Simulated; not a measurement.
**SrO (Fm-3m):Ba_Sr, thermodynamic levels from a 54-atom cell**

Aim: at which Fermi levels does Ba_Sr in SrO (Fm-3m) change its charge? The model is a cell of 54 host atoms with 1 Sr taken out and 1 Ba put in.

Program: an electronic-structure code. Level of theory: place-levels on r2SCAN runs: charge-transition levels and formation energies with image-charge correction and potential alignment at the atomic sites; PAW set soft_1. Results are calculated unless marked as measured.

## 1. Set-up

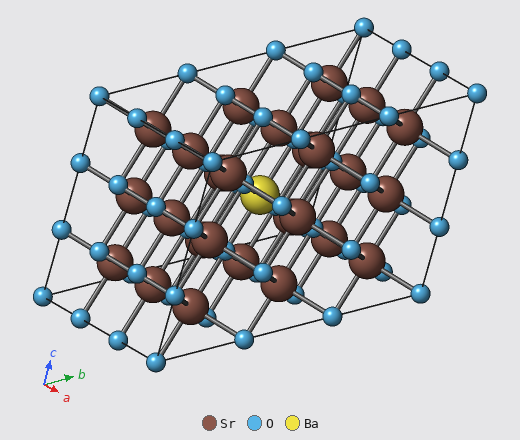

The starting structure, seen slightly off an axis (strontium brown, oxygen blue, barium yellow). Bonds to atoms that aren't drawn are left out. Some periodic images of atoms are drawn too.

The cell holds 54 atoms: 26 Sr, 27 O and 1 Ba. Its edges and angles: a = 10.947 Å, b = 10.947 Å, c = 10.947 Å, α = 60.0°, β = 60.0°, γ = 60.0°. It derives from SrO (space group Fm-3m). Nearest the centre at fractional (0.500, 0.500, 0.500): Ba27 at 0.00 Å, O30 at 2.58 Å, O36 at 2.58 Å, O52 at 2.58 Å, O48 at 2.58 Å, O46 at 2.58 Å, O34 at 2.58 Å, Sr11 at 3.65 Å.

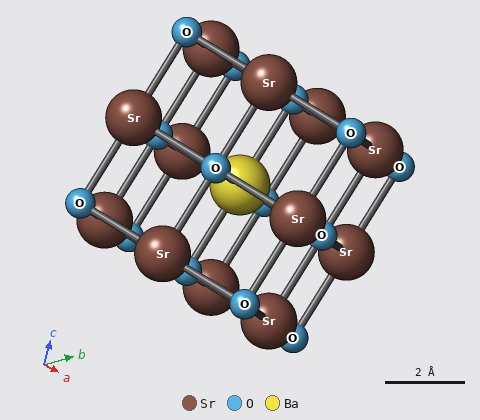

The atoms within 5 Å of the centre.

The host's dielectric constants go in as inputs: 3.86 for the electrons alone, 21.43 with the ions, computed on the host (DFPT, PBEsol, on the r2SCAN cell), and a cell off the functional's own equilibrium shifts the ionic part.

The cell's shortest repeat is 10.9 Å.

## 2. The runs of each charge state

A transition level is the Fermi level at which two charge states cost the same, so each charge needs its own total energy, at its own relaxed structure.

Each atom starts 0.05 Å or so off its site in a random direction: a symmetric start keeps its symmetry, and would miss off-centre moves and Jahn–Teller distortions. Forces are taken at one point at (¼, ¼, ¼). The cell holds 1 electron more than the neutral one, with a uniform background that keeps it neutral on the whole. The electron count is odd, so at least one spin is unpaired; this run locks the moment at 1 μB.

The sampling was tested on the host first: at the k-points planned (1x1x1 shifted 0.25 0.25 0.25) its energy lies 0.003 eV an atom from the dense-mesh value, under the bound of 0.02 eV set for this test; that bounds the host's error, not the defect's.

One state's input; the others differ in charge, spin, start and seed, and in occupations where the table says so.

Contents of qm1_M1.relax/input.yaml:

```yaml
crystal:
  lattice:
    - [0.0, 7.74040792, 7.74040792]
    - [7.74040792, 0.0, 7.74040792]
    - [7.74040792, 7.74040792, 0.0]
  atoms:
    - { symbol: Sr, position: [0.16666667, 0.16666667, 0.16666667] }
    - { symbol: O, position: [0.0, 0.0, 0.0] }
[... 6 atom lines left out ...]
    - { symbol: Sr, position: [0.16666667, 0.5, 0.5] }
[... 1 atom line left out ...]
    - { symbol: Sr, position: [0.16666667, 0.5, 0.83333333] }
[... 3 atom lines left out ...]
    - { symbol: Sr, position: [0.16666667, 0.83333333, 0.5] }
[... 2 atom lines left out ...]
    - { symbol: O, position: [0.0, 0.66666667, 0.66666667] }
[... 2 atom lines left out ...]
    - { symbol: Sr, position: [0.5, 0.16666667, 0.5] }
[... 1 atom line left out ...]
    - { symbol: Sr, position: [0.5, 0.16666667, 0.83333333] }
[... 1 atom line left out ...]
    - { symbol: Sr, position: [0.5, 0.5, 0.16666667] }
[... 1 atom line left out ...]
    - { symbol: Ba, position: [0.5, 0.5, 0.5] }
[... 1 atom line left out ...]
    - { symbol: Sr, position: [0.5, 0.5, 0.83333333] }
    - { symbol: O, position: [0.33333333, 0.33333333, 0.66666667] }
    - { symbol: Sr, position: [0.5, 0.83333333, 0.16666667] }
[... 1 atom line left out ...]
    - { symbol: Sr, position: [0.5, 0.83333333, 0.5] }
    - { symbol: O, position: [0.33333333, 0.66666667, 0.33333333] }
[... 1 atom line left out ...]
    - { symbol: O, position: [0.33333333, 0.66666667, 0.66666667] }
[... 2 atom lines left out ...]
    - { symbol: Sr, position: [0.83333333, 0.16666667, 0.5] }
[... 3 atom lines left out ...]
    - { symbol: Sr, position: [0.83333333, 0.5, 0.16666667] }
[... 1 atom line left out ...]
    - { symbol: Sr, position: [0.83333333, 0.5, 0.5] }
    - { symbol: O, position: [0.66666667, 0.33333333, 0.33333333] }
[... 1 atom line left out ...]
    - { symbol: O, position: [0.66666667, 0.33333333, 0.66666667] }
[... 3 atom lines left out ...]
    - { symbol: O, position: [0.66666667, 0.66666667, 0.33333333] }
[... 1 atom line left out ...]
    - { symbol: O, position: [0.66666667, 0.66666667, 0.66666667] }
  host:
    repeats: [3, 3, 3]
    atoms:
      - { symbol: Sr, position: [0.5, 0.5, 0.5] }
      - { symbol: O, position: [0.0, 0.0, 0.0] }
total_charge: -1
basis:
  ecutwfc: 500
  xc_grid: 2
hamiltonian:
  xc: r2scan
  pseudopotentials: { kind: paw, paw: { folder: soft_1 } }
kpoints:
  mp_grid: { grid: [1, 1, 1], shift: [0.25, 0.25, 0.25] }
magnetization:
  spin_polarized: true
  initial_magnetization: 1
  spin_locking: { lock_magnetization: hard }
scf:
  occupations: { method: fixed }
  max_iter: 80
output:
  forces: true
  charged_corrections:
    epsilon: 3.86
    static_epsilon: 21.43
    defect_position: [0.5, 0.5, 0.5]
relax:
  f_tol: 0.02
  max_steps: 80
  random_displacement: { amplitude: 0.05, seed: 2256 }
checkpoint:
  write: "../qm1_M1.relax.run"
  compress: false
  write_wavefunctions: true
  write_every: 100000
```

The run is started by

```sh
$ dft run input.yaml --threads 4 --pin off --max-ram 15073MiB --backend cpu --events-out ev --progress --plain --runs-dir out
```

The relaxed structure is kept and the sampling changed to a 2×2×2 shifted mesh.

The run of this state that the levels use, under r2SCAN:

Contents of qm1_M1.point/input.yaml:

```yaml
crystal:
  checkpoint: "../qm1_M1.relax.run"
  host: checkpoint
total_charge: -1
basis:
  ecutwfc: 500
  xc_grid: 2
hamiltonian:
  xc: r2scan
  pseudopotentials: { kind: paw, paw: { folder: soft_1 } }
kpoints:
  mp_grid: { grid: [2, 2, 2], shift: [0.5, 0.5, 0.5] }
magnetization:
  spin_polarized: true
  initial_magnetization: 1
  spin_locking: { lock_magnetization: hard }
scf:
  occupations: { method: fermi_dirac, width: 0.01 }
  max_iter: 80
output:
  forces: true
  eigenvalues: true
  charged_corrections:
    epsilon: 3.86
    static_epsilon: 21.43
    defect_position: [0.5, 0.5, 0.5]
  eigenstates: { localisation: true }
  populations: true
  efg: {}
  band_densities: [{ bands: [v1, v1] }, { bands: [c1, c1] }]
  write_density: true
  write_potential: true
  volumetric_format: npy
checkpoint:
  read: "../qm1_M1.relax.run"
  write: "../qm1_M1.point.run"
  compress: false
  write_wavefunctions: false
  write_every: 100000
```

Relaxations under r2SCAN at one point at (¼, ¼, ¼); times on 4 threads of Arm Neoverse V1, shared host:

```
charge  moment (μB)  occupations    outcome  steps  largest displacement against the far atoms (Å)     time
    −1            1        fixed  converged      6                                            0.10  5.8 min
     0            0        fixed  converged      5                                            0.08    2 min
    +1            1        fixed  converged      7                                            0.08  9.8 min
```

Single points under r2SCAN at a 2×2×2 shifted mesh; times on 4 threads of Arm Neoverse V1, shared host:

```
charge  moment (μB)  occupations    outcome     time
    −1            1  fermi-dirac  converged  6.6 min
     0            0  fermi-dirac  converged  2.4 min
    +1            1  fermi-dirac  converged  9.6 min
```

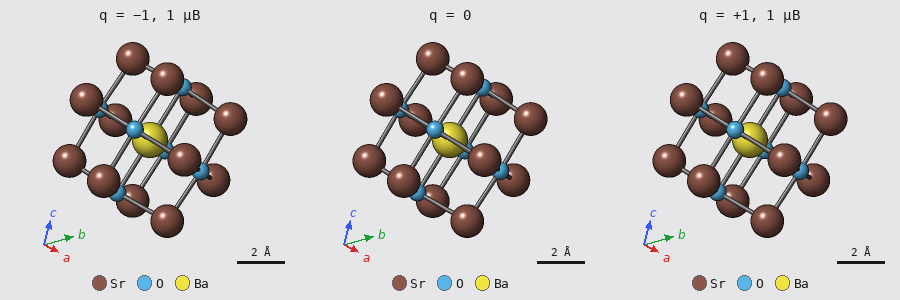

The structures near the centre after relaxation with r2SCAN, by charge.

Distances (Å) from Ba27 to the nearest atoms after relaxation with r2SCAN:

```
charge  moment (μB)      1.      2.      3.      4.      5.      6.
    −1            1  O 2.68  O 2.68  O 2.68  O 2.68  O 2.68  O 2.68
     0            0  O 2.66  O 2.66  O 2.66  O 2.66  O 2.66  O 2.66
    +1            1  O 2.65  O 2.66  O 2.66  O 2.66  O 2.66  O 2.66
```

## 3. Placing the levels, r2SCAN

A charged cell interacts with its images and the background, and its potential has another zero than the host's. place-levels removes the first by a point-charge model, screened by the static dielectric constant since the ions have relaxed around the charge, and the second by comparing potentials at atoms far from the defect.

The host is a run of the defect-free crystal in the same cutoffs, grids and k-points, so that basis and sampling errors cancel in part in the differences. Its band edges come from a run of the primitive cell that searches the zone for them. Chemical potentials are energies per atom of Sr (fcc) and Ba (bcc), run with the same functional and cutoff.

Contents of levels.point.yaml:

```yaml
host:
  run: host.point.run
  levels_from: { run: edges.point.run }
states: [qm1_M1.point.run, q0.point.run, qp1_M1.point.run]
geometry_from:
  qm1_M1.point.run: qm1_M1.relax.run
  q0.point.run: q0.relax.run
  qp1_M1.point.run: qp1_M1.relax.run
chemical_potentials:
  Sr:
    energy: -3555.131429
    dataset: "<sha256 of the dataset>"
  Ba:
    energy: -5964.59664
    dataset: "<sha256 of the dataset>"
epsilon: 3.86
static_epsilon: 21.43
vertical:
  - { from: qm1_M1.point.run, to: qm1_M1.point_neutral.run }
  - { from: qp1_M1.point.run, to: qp1_M1.point_neutral.run }
```

The run is started by

```sh
$ dft place-levels levels.point.yaml -- --threads 4 --pin off --max-ram 15073MiB
```

Numbers of over 12 decimals in the logs are rounded to 6 here.

What it wrote:

```text
[... repeated set-up lines and file paths are left out, and long positions are rounded to six places ...]
(+1/0) 0.000 eV above the valence edge (-0.124 eV without the band-filling correction), 3.799 eV under the conduction edge
(0/-1) 3.844 eV above the valence edge (+4.076 eV without the band-filling correction), in the conduction band
formation energy of charge +1: +0.702 eV with the Fermi level at the valence edge
formation energy of charge 0: +0.702 eV with the Fermi level at the valence edge
formation energy of charge -1: +4.546 eV with the Fermi level at the valence edge
vertical -1 to 0: no energy, since no alignment is typed
  the change from vertical[0].from (qm1_M1.point.run) to vertical[0].to (qm1_M1.point_neutral.run): by its potential at epsilon 3.86 it stands at 0.501 0.501 0.500, with an rms radius of about 5.4 Å (3.1 3.1 3.1 Å across the planes of the cell's vectors); [...]
vertical +1 to 0: no energy, since no alignment is typed
  the change from vertical[1].from (qp1_M1.point.run) to vertical[1].to (qp1_M1.point_neutral.run): by its potential at epsilon 3.86 it stands at 0.500 0.500 0.500, with an rms radius of about 5.2 Å (3.0 3.0 3.0 Å across the planes of the cell's vectors); [...]
  edges by r2scan of host.levels_from (edges.point.run), its mesh sampled to repeats of 32.84 Å (the valence edge +0.086 eV and the conduction edge -0.223 eV from those of the host's own run), gap 3.799 eV; the host is sampled to repeats of 21.89 Å
  the defect's cells are sampled to repeats of 21.89 Å, like sampling
  charge +1: -113847.1018 eV with its correction of +0.178 eV, at epsilon 21.43, aligned at sites: +0.0787 eV, mean over 21 atomic sites at or beyond 5.47 Å from the defect at [0.5000, 0.5000, 0.5000], with -0.000000 for the charge's moments and without [...]
  states[2] (qp1_M1.point.run): levels filled in part (TS 0.014 eV): its energy is of no whole electron's
  charge 0: +0.000 eV for its dipole among its images, +0.000 omitted
  charge -1: -113828.1179 eV with its correction of -0.030 eV, at epsilon 21.43, aligned at sites: +0.1292 eV, mean over 21 atomic sites at or beyond 5.47 Å from the defect at [0.5000, 0.5000, 0.5000], with +0.000000 for the charge's moments and without [...]
  of states[2] (qp1_M1.point.run): it parts from the run at its places by a charge that spreads by about 3 Å along one vector (1.5 Å or more is wide), by its potential at epsilon 3.86, taken for that of held ions (one typed too small widens it), where the [...]
  of states[1] (q0.point.run): its alignment with the host at atomic sites is doubtful: the cell is too small to show whether the defect's potential has decayed: take a larger one
  of states[0] (qm1_M1.point.run): it parts from the run at its places by a charge that spreads by about 3.1 Å along one vector (1.5 Å or more is wide), by its potential at epsilon 3.86, taken for that of held ions (one typed too small widens it), where the [...]
  of vertical[0].from (qm1_M1.point.run): its moments are held at its close (magnetization.spin_locking), by a field of 0.092 eV a Bohr magneton, and its energy and levels are of the state that this holds: a run that lets them go can end lower; [...]
  vertical[1].from (qp1_M1.point.run): levels filled in part (TS 0.014 eV): its energy is of no whole electron's
  of vertical[1].from (qp1_M1.point.run): stability_check_not_made; [...]
```

Elapsed: 0.42 s, on 4 threads of Arm Neoverse V1, shared host.

Levels between the charges placed, in eV above the valence top:

```
        gap (eV)  (+1/0)  (0/−1)
r2SCAN      3.80    0.00    3.84
```

Corrections by state:

```
charge  moment (μB)  image terms and alignment (eV)  band filling (eV)  ε used  over the lowest of its charge, as the program ranks them, band filling apart (eV)
    +1          1.0                           0.178             -0.124   21.43                                                                              0.000
     0          0.0                           0.000                  -       -                                                                              0.000
    −1          1.0                          -0.030             -0.232   21.43                                                                              0.000
```

The charged structures listed were also run neutral, and place-levels reads from each pair, by the potential or the spins, how wide the charge is by which they differ; that can be the carrier of either run.

```
charge  rms radius (Å)  spread where it is widest against the cell (Å)  wide from (Å)  reading
    +1             5.2                                            3.02           1.55     wide
    −1             5.4                                            3.14           1.55     wide
```

The neutral runs of these pairs need not share the spin of the lowest neutral state, and very wide values only mean spread over the cell.

From the program's caveats on the states, each cut to its opening words:

- charge +1 (1 μB): it parts from the run at its places by a charge that spreads by about 3 Å along one vector (1.5 Å or more is wide), by its potential at epsilon 3.86, taken for [...]
- charge +1 (1 μB): a band-filling correction moves a carrier to the host's band edge, which changes its energy by -0.124 eV
- charge +1 (1 μB), 0, −1 (1 μB): its alignment with the host at atomic sites is doubtful: the cell is too small to show whether the defect's potential has decayed: take a larger one
- charge +1 (1 μB), −1 (1 μB): flagged: stability check not made
- charge −1 (1 μB): it parts from the run at its places by a charge that spreads by about 3.1 Å along one vector (1.5 Å or more is wide), by its potential at epsilon 3.86, taken [...]
- charge −1 (1 μB): a band-filling correction moves a carrier to the host's band edge, which changes its energy by -0.232 eV
- charge −1 (1 μB): its moments are held at its close (magnetization.spin_locking), by a field of 0.092 eV a Bohr magneton, and its energy and levels are of the state that this [...]

The host's formation energy from the elements is -2.976 eV per atom; it sets how far the chemical potentials can move.

Formation energies (eV), O-rich (Δμ(O) = 0.00 eV, Δμ(Sr) = -5.95 eV, Δμ(Ba) = 0.00 eV):

```
charge  Fermi level at the valence top  at the conduction bottom
    +1                           -5.25                     -1.45
     0                           -5.25                     -5.25
    −1                           -1.40                     -5.20
```

Formation energies (eV), Sr-rich (Δμ(Sr) = 0.00 eV, Δμ(O) = -5.95 eV, Δμ(Ba) = 0.00 eV):

```
charge  Fermi level at the valence top  at the conduction bottom
    +1                            0.70                      4.50
     0                            0.70                      0.70
    −1                            4.55                      0.75
```

The charge transition levels (eV, zero at the valence-band top of the host):

```
       conduction bottom  valence top
Ba_Sr               3.80         0.00
```

```
        level  energy (eV)
Ba_Sr  (+1/0)         0.00
Ba_Sr  (0/−1)         3.84
```

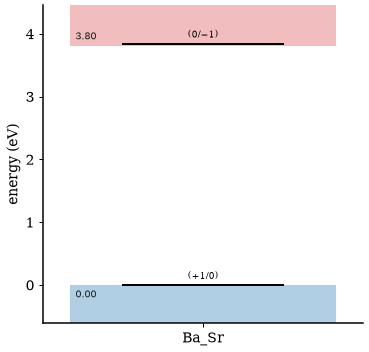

Charge transition levels. Shaded: valence and conduction bands.

## 4. Effect of the sampling

The relaxations' own energies give the levels at their sampling, for comparison.

Contents of levels.relax_mesh.yaml:

```yaml
host:
  run: host.relax.run
  levels_from: { run: edges.relax.run }
states: [qm1_M1.relax.run, q0.relax.run, qp1_M1.relax.run]
chemical_potentials:
  Sr:
    energy: -3555.131429
    dataset: "<sha256 of the dataset>"
  Ba:
    energy: -5964.59664
    dataset: "<sha256 of the dataset>"
```

The run is started by

```sh
$ dft place-levels levels.relax_mesh.yaml -- --threads 4 --pin off --max-ram 15073MiB
```

What it wrote:

```text
[...]
formation energy of charge +1: +0.696 eV with the Fermi level at the valence edge
formation energy of charge 0: +0.696 eV with the Fermi level at the valence edge
formation energy of charge -1: +4.551 eV with the Fermi level at the valence edge
  edges by r2scan of host.levels_from (edges.relax.run), its mesh sampled to repeats of 32.84 Å (the valence edge +0.075 eV and the conduction edge -0.477 eV from those of the host's own run), gap 3.799 eV; the host is sampled to repeats of 10.95 Å
[... the lines on each state left out ...]
```

It took 0.16 s on 4 threads.

Levels between neighbouring charges, in eV above the valence top:

```
                        gap (eV)  (+1/0)  (0/−1)
one point at (¼, ¼, ¼)      3.80    0.00    3.86
  a 2×2×2 shifted mesh      3.80    0.00    3.84
```

Going from one point at (¼, ¼, ¼) to a 2×2×2 shifted mesh moves formation energies against the elements by up to 0.01 eV; band-filling terms, which differ between samplings, are in these energies.

## 5. Summary of results

```yaml
gap_of_the_host: 3.80 eV (r2SCAN)
level_plus_1_over_0: 0.00 eV above the valence top (-0.12 eV above the valence top without the band-filling term)
level_0_minus_1: 3.84 eV above the valence top, past the conduction bottom (4.08 eV above the valence top without the band-filling term)
lowest_of_the_charges_placed_just_above_the_valence_top_0p02_ev: 0
lowest_of_the_charges_placed_just_below_the_conduction_bottom_0p02_ev: 0
lowest_formation_energy_at_mid_gap_of_the_charges_run_o_rich: -5.25 eV
lowest_formation_energy_at_mid_gap_of_the_charges_run_sr_rich: 0.70 eV
```

What this shows: Of the charges placed (−1, 0 and +1), 0 is the lowest from 0.02 eV above the valence top to 0.02 eV below the conduction bottom, a gap of 3.80 eV. States placed: +1 at 1 μB; 0 at 0 μB; −1 at 1 μB. Other spin states or structures, where not listed, weren't placed. The program finds carriers beyond a band edge of the host and adds a band-filling term at charge −1 (-0.23 eV) and +1 (-0.12 eV); steps to such a charge show no bound level, and a defect level inside a band would be read the same way. Ba is taken at its element; compounds, which aren't counted here, bound the chemical potentials and would shift these formation energies. The lowest formation energy (O-rich) is negative across the gap, so the defect would form by itself: these chemical potentials lie beyond what competing compounds allow, or the host is unstable against it. Going from one point at (¼, ¼, ¼) to a 2×2×2 shifted mesh moves formation energies against the elements by up to 0.01 eV; band-filling terms, which differ between samplings, are in these energies. The program doubts the alignment of potentials for at least one state, a sign that the cell is small. Limits: r2SCAN makes the gap too small and tends to spread out bound carriers; where a gas molecule sets a chemical potential or the host's formation energy, its binding is uncorrected; spin–orbit coupling, which can matter with heavy atoms, is left out.

[Logs are printed without paths, hosts, clocks, repeated set-up lines and the standing remarks that a program may print on its own settings, such as how far it seeks lower states.]

[Hosts, paths, dates, database ids (printed as entryN), source tags and the programs' standing remarks are cut or masked in the printed files.]

[Where a table of states has a column of steps, it counts the stored structures, which are thinned; the runs took as many ionic steps or more.]

[A defect's name tells the site on which it was built; relaxed atoms can leave that site.]

[For some hosts the program warned that the k-mesh of the response run may be too coarse for force constants and the static dielectric constant; such warnings are not shown here.]
